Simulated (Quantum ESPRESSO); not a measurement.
# Bands of Mg₂Ge along high-symmetry lines

Mg₂Ge (space group Fm3̄m, No. 225), a = 6.378 Å. The plot shows bands computed with PBE in Quantum ESPRESSO (a plane-wave cutoff of 1578 eV). Dots are the computed points. Zero is the top of the valence band.

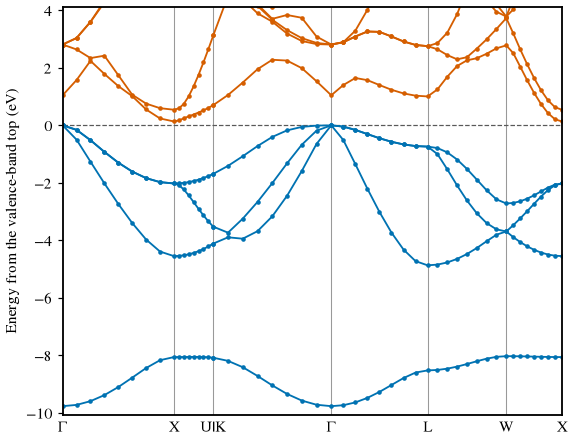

## Questions

1. Where on the path is the highest filled state?
2. Where does the lowest empty state lie?
3. Is the gap on this path direct, and how large is it?

## Answers

1. At Γ.
2. At X.
3. Indirect, 0.13 eV; the smallest vertical gap is 1.05 eV.

Gaps from PBE tend to fall short of measured ones, often by a third or more. The run leaves out spin–orbit coupling, which splits some of these bands by up to a few tenths of an eV.

Wall times in the study that this comes from, which may hold more runs than are used here (Quantum ESPRESSO's pw.x, PBE, Mg2Ge, 3 atoms, cutoff 116 Ry), all on 4 MPI ranks of Arm Neoverse V1, shared host:

| run | k-mesh | wall time |
| --- | --- | --- |
| SCF | 6×6×6 | 17 s |
| bands at fixed density | – | 12 s |

Each time is that of one step. Some steps read the files of earlier runs, which need not all be listed here.

[This study's Quantum ESPRESSO runs used version 7.5.]
